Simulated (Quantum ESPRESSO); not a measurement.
# Infrared spectrum of AgCl from first principles

AgCl in the cubic space group Fm3̄m; a = 5.354 Å. Zone-centre modes computed with LDA in Quantum ESPRESSO (a plane-wave cutoff of 1170 eV and 8 × 8 × 8 k-points), at the computed lattice constants. Each line is drawn with a width of 4 cm⁻¹, chosen for the plot; the lines are those of transverse modes, and the longitudinal ones of polar modes lie higher.

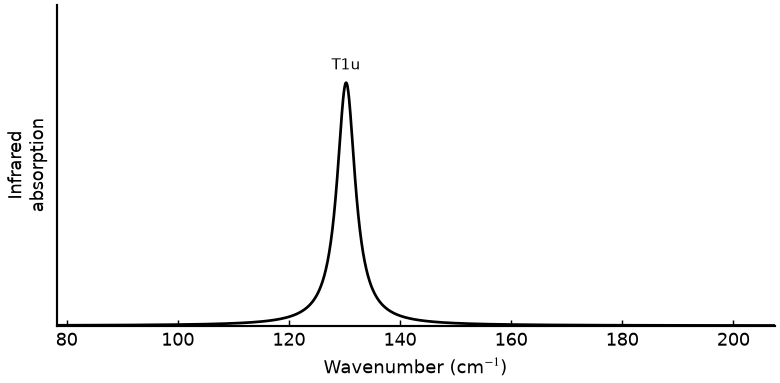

With two atoms in the primitive cell there are 3 optical modes. The two transverse ones lie at 130.3 cm⁻¹; the longitudinal one is lifted by its electric field.

Wall times in the study that this comes from, which may hold more runs than are used here (LDA, AgCl, 2 atoms, k-mesh 8×8×8, cutoff 86 Ry), on shared hosts:

| program | run | hardware | wall time |
| --- | --- | --- | --- |
| Quantum ESPRESSO's pw.x | SCF | 4 MPI ranks of Intel Xeon at 2.50GHz (Skylake/Cascade Lake) | 54 s |
| Quantum ESPRESSO's ph.x | phonons by linear response | 4 MPI ranks of Intel Xeon at 2.50GHz (Skylake/Cascade Lake) | 13 min |
| Quantum ESPRESSO's dynmat.x | zone-centre modes, IR and Raman | 1 thread of Intel Xeon at 2.50GHz (Skylake/Cascade Lake) | 0.95 s |

Each time is that of one step. Some steps read the files of earlier runs, which need not all be listed here.

[This study's Quantum ESPRESSO runs used version 7.5.]
